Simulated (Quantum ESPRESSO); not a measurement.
## Band-structure run of InSe (part 1 of 2)

InSe (P-6m2, 8 atoms in the cell), computed with Kohn-Sham DFT of a periodic cell, r2SCAN, SG15 PBE 1.2, no spin polarisation (Quantum ESPRESSO 7.5).

The structure derives from a Materials Project entry.

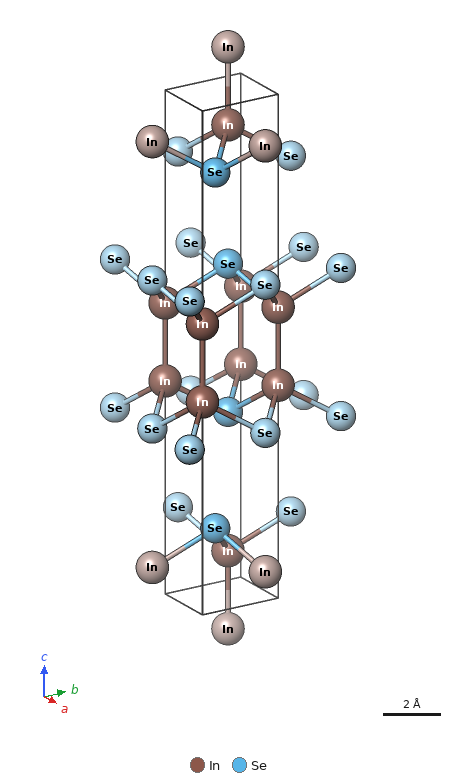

Fig. 1: The structure as given in the input (ball-and-stick view of the cell of the calculation, seen slightly off an axis; neighbours outside the cell are drawn fainter). An atom can appear more than once, as a periodic image. Near neighbours in the periodic cell (some may lie outside the picture): In has 1 In at 2.79 Å and 3 Se at 2.65 Å; Se has 3 In at 2.65 Å.

### Input
```
&CONTROL
  calculation = 'scf'
  prefix = 'pwscf'
  outdir = './tmp'
  pseudo_dir = './pseudo'
  tprnfor = .true.
  tstress = .true.
  disk_io = 'low'
/
&SYSTEM
  ibrav = 0
  celldm(1) = 8
  nat = 8
  ntyp = 2
  ecutwfc = 70
  nbnd = 50
  input_dft = 'r2scan'
  occupations = 'smearing'
  smearing = 'fd'
  degauss = 0.00367493
  nosym = .true.
/
&ELECTRONS
  conv_thr = 1d-08
  electron_maxstep = 120
  mixing_beta = 0.5
/
ATOMIC_SPECIES
In   114.8180 In_ONCV_PBE-1.2.upf
Se    78.9710 Se_ONCV_PBE-1.2.upf
CELL_PARAMETERS alat
  0.9560429927135   0.0000000000000   0.0000000000000
 -0.4780214963686   0.8279575188099   0.0000000000000
  0.0000000000000   0.0000000000000   4.2641823329834
ATOMIC_POSITIONS crystal
In     0.3333333333    0.6666666667    0.0773904900
In     0.3333333333    0.6666666667    0.9226095100
In     0.0000000000    0.0000000000    0.4226063200
In     0.0000000000    0.0000000000    0.5773936800
Se     0.3333333333    0.6666666667    0.3529842800
Se     0.3333333333    0.6666666667    0.6470157200
Se     0.6666666667    0.3333333333    0.1469999300
Se     0.6666666667    0.3333333333    0.8530000700
K_POINTS automatic
6 6 1 0 0 0
```

### File bands.in
```
&CONTROL
  calculation = 'bands'
  prefix = 'pwscf'
  outdir = './tmp'
  pseudo_dir = './pseudo'
  disk_io = 'low'
  verbosity = 'high'
/
&SYSTEM
  ibrav = 0
  celldm(1) = 8
  nat = 8
  ntyp = 2
  ecutwfc = 70
  nbnd = 50
  input_dft = 'r2scan'
  occupations = 'smearing'
  smearing = 'fd'
  degauss = 0.00367493
  nosym = .true.
/
&ELECTRONS
  conv_thr = 1d-08
  electron_maxstep = 120
  mixing_beta = 0.5
  diago_full_acc = .true.
  startingwfc = 'random'
/
ATOMIC_SPECIES
In   114.8180 In_ONCV_PBE-1.2.upf
Se    78.9710 Se_ONCV_PBE-1.2.upf
CELL_PARAMETERS alat
  0.9560429927135   0.0000000000000   0.0000000000000
 -0.4780214963686   0.8279575188099   0.0000000000000
  0.0000000000000   0.0000000000000   4.2641823329834
ATOMIC_POSITIONS crystal
In     0.3333333333    0.6666666667    0.0773904900
In     0.3333333333    0.6666666667    0.9226095100
In     0.0000000000    0.0000000000    0.4226063200
In     0.0000000000    0.0000000000    0.5773936800
Se     0.3333333333    0.6666666667    0.3529842800
Se     0.3333333333    0.6666666667    0.6470157200
Se     0.6666666667    0.3333333333    0.1469999300
Se     0.6666666667    0.3333333333    0.8530000700
K_POINTS crystal
60
 0.0000000000  0.0000000000  0.0000000000 1
 0.0555555556  0.0000000000  0.0000000000 1
 0.1111111111  0.0000000000  0.0000000000 1
 0.1666666667  0.0000000000  0.0000000000 1
 0.2222222222  0.0000000000  0.0000000000 1
 0.2777777778  0.0000000000  0.0000000000 1
 0.3333333333  0.0000000000  0.0000000000 1
 0.3888888889  0.0000000000  0.0000000000 1
 0.4444444444  0.0000000000  0.0000000000 1
 0.5000000000  0.0000000000  0.0000000000 1
 0.4666666667  0.0666666667  0.0000000000 1
 0.4333333333  0.1333333333  0.0000000000 1
 0.4000000000  0.2000000000  0.0000000000 1
 0.3666666667  0.2666666667  0.0000000000 1
 0.3333333333  0.3333333333  0.0000000000 1
 0.3030303030  0.3030303030  0.0000000000 1
 0.2727272727  0.2727272727  0.0000000000 1
 0.2424242424  0.2424242424  0.0000000000 1
 0.2121212121  0.2121212121  0.0000000000 1
 0.1818181818  0.1818181818  0.0000000000 1
 0.1515151515  0.1515151515  0.0000000000 1
 0.1212121212  0.1212121212  0.0000000000 1
 0.0909090909  0.0909090909  0.0000000000 1
 0.0606060606  0.0606060606  0.0000000000 1
 0.0303030303  0.0303030303  0.0000000000 1
 0.0000000000  0.0000000000  0.0000000000 1
 0.0000000000  0.0000000000  0.5000000000 1
 0.0500000000  0.0000000000  0.5000000000 1
 0.1000000000  0.0000000000  0.5000000000 1
 0.1500000000  0.0000000000  0.5000000000 1
 0.2000000000  0.0000000000  0.5000000000 1
 0.2500000000  0.0000000000  0.5000000000 1
 0.3000000000  0.0000000000  0.5000000000 1
 0.3500000000  0.0000000000  0.5000000000 1
 0.4000000000  0.0000000000  0.5000000000 1
 0.4500000000  0.0000000000  0.5000000000 1
 0.5000000000  0.0000000000  0.5000000000 1
 0.4722222222  0.0555555556  0.5000000000 1
 0.4444444444  0.1111111111  0.5000000000 1
 0.4166666667  0.1666666667  0.5000000000 1
 0.3888888889  0.2222222222  0.5000000000 1
 0.3611111111  0.2777777778  0.5000000000 1
 0.3333333333  0.3333333333  0.5000000000 1
 0.3055555556  0.3055555556  0.5000000000 1
 0.2777777778  0.2777777778  0.5000000000 1
 0.2500000000  0.2500000000  0.5000000000 1
 0.2222222222  0.2222222222  0.5000000000 1
 0.1944444444  0.1944444444  0.5000000000 1
 0.1666666667  0.1666666667  0.5000000000 1
 0.1388888889  0.1388888889  0.5000000000 1
 0.1111111111  0.1111111111  0.5000000000 1
 0.0833333333  0.0833333333  0.5000000000 1
 0.0555555556  0.0555555556  0.5000000000 1
 0.0277777778  0.0277777778  0.5000000000 1
 0.0000000000  0.0000000000  0.5000000000 1
 0.5000000000  0.0000000000  0.5000000000 1
 0.5000000000  0.0000000000  0.0000000000 1
 0.3333333333  0.3333333333  0.0000000000 1
 0.3333333333  0.3333333333  0.2500000000 1
 0.3333333333  0.3333333333  0.5000000000 1
```

Machine: 2 threads of Arm Neoverse V2, 24 GiB of memory available, shared host.

Run as:
```bash
OMP_NUM_THREADS=1 mpirun -n 2 pw.x -nk 2 -in pw.in > pw.out
OMP_NUM_THREADS=1 mpirun -n 2 pw.x -nk 2 -in bands.in > bands.out
```

### Log
```
This program is part of the open-source Quantum ESPRESSO suite
     for quantum simulation of materials; please cite
         "P. Giannozzi et al., J. Phys.:Condens. Matter 21 395502 (2009);
         "P. Giannozzi et al., J. Phys.:Condens. Matter 29 465901 (2017);
         "P. Giannozzi et al., J. Chem. Phys. 152 154105 (2020);
          URL
     in publications or presentations arising from this work. More details at

     IMPORTANT: XC functional enforced from input :
     Exchange-correlation= R2SCAN
                           (   0   0   0   0   0 497 498)
     Any further DFT definition will be discarded
     Please, verify this is what you really want

     K-points division:     npool     =       2
     Subspace diagonalization in iterative solution of the eigenvalue problem:
     a serial algorithm will be used

     G-vector sticks info
     --------------------
     sticks:   dense  smooth     PW     G-vecs:    dense   smooth      PW
     Sum        1135    1135    349               136819   136819   22635

     Using Slab Decomposition

     bravais-lattice index     =            0
     lattice parameter (alat)  =       8.0000  a.u.
     unit-cell volume          =    1728.1889 (a.u.)^3
     number of atoms/cell      =            8
     number of atomic types    =            2
     number of electrons       =        76.00
     number of Kohn-Sham states=           50
     kinetic-energy cutoff     =      70.0000  Ry
     charge density cutoff     =     280.0000  Ry
     scf convergence threshold =      1.0E-08
     mixing beta               =       0.5000
     number of iterations used =            8  plain     mixing
     Exchange-correlation= R2SCAN
                           (   0   0   0   0   0 497 498)

     celldm(1)=   8.000000  celldm(2)=   0.000000  celldm(3)=   0.000000
     celldm(4)=   0.000000  celldm(5)=   0.000000  celldm(6)=   0.000000

     crystal axes: (cart. coord. in units of alat)
               a(1) = (   0.956043   0.000000   0.000000 )
               a(2) = (  -0.478021   0.827958   0.000000 )
               a(3) = (   0.000000   0.000000   4.264182 )

     reciprocal axes: (cart. coord. in units 2 pi/alat)
               b(1) = (  1.045978  0.603896 -0.000000 )
               b(2) = (  0.000000  1.207791  0.000000 )
               b(3) = (  0.000000 -0.000000  0.234512 )

     PseudoPot. # 1 for In read from file:
     In_ONCV_PBE-1.2.upf
     Pseudo is Norm-conserving, Zval = 13.0
     Generated using ONCVPSP code by D. R. Hamann
     Using radial grid of  602 points,  6 beta functions with:
                l(1) =   0
                l(2) =   0
                l(3) =   1
                l(4) =   1
                l(5) =   2
                l(6) =   2

     PseudoPot. # 2 for Se read from file:
     Se_ONCV_PBE-1.2.upf
     Pseudo is Norm-conserving, Zval =  6.0
     Generated using ONCVPSP code by D. R. Hamann
     Using radial grid of  602 points,  6 beta functions with:
                l(1) =   0
                l(2) =   0
                l(3) =   1
                l(4) =   1
                l(5) =   2
                l(6) =   2

     atomic species   valence    mass     pseudopotential
     In               13.00   114.81800     In( 1.00)
     Se                6.00    78.97100     Se( 1.00)

     No symmetry found

   Cartesian axes

     site n.     atom                  positions (alat units)
         1        In     tau(   1) = (  -0.0000000   0.5519717   0.3300072  )
         2        In     tau(   2) = (  -0.0000000   0.5519717   3.9341752  )
         3        In     tau(   3) = (   0.0000000   0.0000000   1.8020704  )
         4        In     tau(   4) = (   0.0000000   0.0000000   2.4621119  )
         5        Se     tau(   5) = (  -0.0000000   0.5519717   1.5051893  )
         6        Se     tau(   6) = (  -0.0000000   0.5519717   2.7589930  )
         7        Se     tau(   7) = (   0.4780215   0.2759858   0.6268345  )
         8        Se     tau(   8) = (   0.4780215   0.2759858   3.6373478  )

     number of k points=    20  Fermi-Dirac smearing, width (Ry)=  0.0037
                       cart. coord. in units 2pi/alat
        k(    1) = (   0.0000000   0.0000000   0.0000000), wk =   0.0555556
        k(    2) = (   0.0000000   0.2012986   0.0000000), wk =   0.1111111
        k(    3) = (   0.0000000   0.4025971   0.0000000), wk =   0.1111111
        k(    4) = (   0.0000000  -0.6038957   0.0000000), wk =   0.0555556
        k(    5) = (   0.1743297   0.1006493   0.0000000), wk =   0.1111111
        k(    6) = (   0.1743297   0.3019479   0.0000000), wk =   0.1111111
        k(    7) = (   0.1743297   0.5032464   0.0000000), wk =   0.1111111
        k(    8) = (   0.1743297  -0.5032464   0.0000000), wk =   0.1111111
        k(    9) = (   0.1743297  -0.3019479   0.0000000), wk =   0.1111111
        k(   10) = (   0.1743297  -0.1006493   0.0000000), wk =   0.1111111
        k(   11) = (   0.3486594   0.2012986   0.0000000), wk =   0.1111111
        k(   12) = (   0.3486594   0.4025971   0.0000000), wk =   0.1111111
        k(   13) = (   0.3486594   0.6038957   0.0000000), wk =   0.1111111
        k(   14) = (   0.3486594  -0.4025971   0.0000000), wk =   0.1111111
        k(   15) = (   0.3486594  -0.2012986   0.0000000), wk =   0.1111111
        k(   16) = (   0.3486594   0.0000000   0.0000000), wk =   0.1111111
        k(   17) = (  -0.5229890  -0.3019479   0.0000000), wk =   0.0555556
        k(   18) = (  -0.5229890  -0.1006493   0.0000000), wk =   0.1111111
        k(   19) = (  -0.5229890   0.1006493   0.0000000), wk =   0.1111111
        k(   20) = (  -0.5229890  -0.9058436   0.0000000), wk =   0.0555556

     Dense  grid:   136819 G-vectors     FFT dimensions: (  45,  45, 192)

     WARNING: libxc functional with ID  497 depends
      on external parameters: check the user_guide of
      QE if you need to modify them or to check their
      default values.

     WARNING: libxc functional with ID  498 depends
      on external parameters: check the user_guide of
      QE if you need to modify them or to check their
      default values.

     Initial potential from superposition of free atoms

     starting charge      75.5100, renormalised to      76.0000
     Starting wfcs are random

     Self-consistent Calculation

     iteration #  1     ecut=    70.00 Ry     beta= 0.50
     Davidson diagonalization with overlap
     ethr =  1.00E-02,  avg # of iterations = 11.1

     total energy              =    -490.55605778 Ry
     estimated scf accuracy    <      74.22206227 Ry

     iteration #  2     ecut=    70.00 Ry     beta= 0.50
     Davidson diagonalization with overlap
     ethr =  1.00E-02,  avg # of iterations =  1.0

     total energy              =    -490.93299584 Ry
     estimated scf accuracy    <      25.03606117 Ry

     iteration #  3     ecut=    70.00 Ry     beta= 0.50
     Davidson diagonalization with overlap
     ethr =  1.00E-02,  avg # of iterations =  2.0

     total energy              =    -490.50303650 Ry
     estimated scf accuracy    <       4.29205120 Ry

     iteration #  4     ecut=    70.00 Ry     beta= 0.50
     Davidson diagonalization with overlap
     ethr =  5.65E-03,  avg # of iterations =  2.0

     total energy              =    -491.13923517 Ry
     estimated scf accuracy    <       0.12493399 Ry

     iteration #  5     ecut=    70.00 Ry     beta= 0.50
     Davidson diagonalization with overlap
     ethr =  1.64E-04,  avg # of iterations =  5.3

     total energy              =    -491.14384287 Ry
     estimated scf accuracy    <       0.04614894 Ry

     iteration #  6     ecut=    70.00 Ry     beta= 0.50
     Davidson diagonalization with overlap
     ethr =  6.07E-05,  avg # of iterations =  3.4

     total energy              =    -491.14901809 Ry
     estimated scf accuracy    <       0.00321749 Ry

     iteration #  7     ecut=    70.00 Ry     beta= 0.50
     Davidson diagonalization with overlap
     ethr =  4.23E-06,  avg # of iterations =  7.6

     total energy              =    -491.14939959 Ry
     estimated scf accuracy    <       0.00051777 Ry

     iteration #  8     ecut=    70.00 Ry     beta= 0.50
     Davidson diagonalization with overlap
     ethr =  6.81E-07,  avg # of iterations =  2.0

     total energy              =    -491.14949403 Ry
     estimated scf accuracy    <       0.00010819 Ry

     iteration #  9     ecut=    70.00 Ry     beta= 0.50
     Davidson diagonalization with overlap
     ethr =  1.42E-07,  avg # of iterations =  1.6

     total energy              =    -491.14949843 Ry
     estimated scf accuracy    <       0.00002299 Ry

     iteration # 10     ecut=    70.00 Ry     beta= 0.50
     Davidson diagonalization with overlap
     ethr =  3.02E-08,  avg # of iterations =  2.0

     total energy              =    -491.14950151 Ry
     estimated scf accuracy    <       0.00000070 Ry

     iteration # 11     ecut=    70.00 Ry     beta= 0.50
     Davidson diagonalization with overlap
     ethr =  9.26E-10,  avg # of iterations =  4.0

     total energy              =    -491.14950177 Ry
     estimated scf accuracy    <       0.00000018 Ry

     iteration # 12     ecut=    70.00 Ry     beta= 0.50
     Davidson diagonalization with overlap
     ethr =  2.31E-10,  avg # of iterations =  2.0

     total energy              =    -491.14950179 Ry
     estimated scf accuracy    <       0.00000002 Ry

     iteration # 13     ecut=    70.00 Ry     beta= 0.50
     Davidson diagonalization with overlap
     ethr =  2.04E-11,  avg # of iterations =  2.0

     End of self-consistent calculation

          k = 0.0000 0.0000 0.0000 ( 17101 PWs)   bands (ev):

    -9.1768  -9.1728  -8.9421  -8.9421  -8.9384  -8.9384  -8.8382  -8.8382
    -8.8346  -8.8346  -8.8219  -8.8219  -8.8183  -8.8183  -8.7957  -8.7766
    -8.6337  -8.6337  -8.6301  -8.6301  -8.3838  -8.3085  -8.0952  -8.0309
    -0.8689  -0.7170   1.4016   1.8675   4.1586   4.1586   4.2065   4.2065
     4.2451   4.2451   4.2954   4.2954   4.3045   5.2616   6.1234   6.9202
     7.7450   7.7961   9.9618   9.9618   9.9931   9.9931  11.3125  11.3125
    11.3620  11.3620

          k = 0.0000 0.2013 0.0000 ( 17091 PWs)   bands (ev):
```

Cost: the r2SCAN band structure behind this (8 atoms in its input) took 37 min (wall time) on 2 MPI ranks of Arm Neoverse V2. The machine was shared with other jobs.
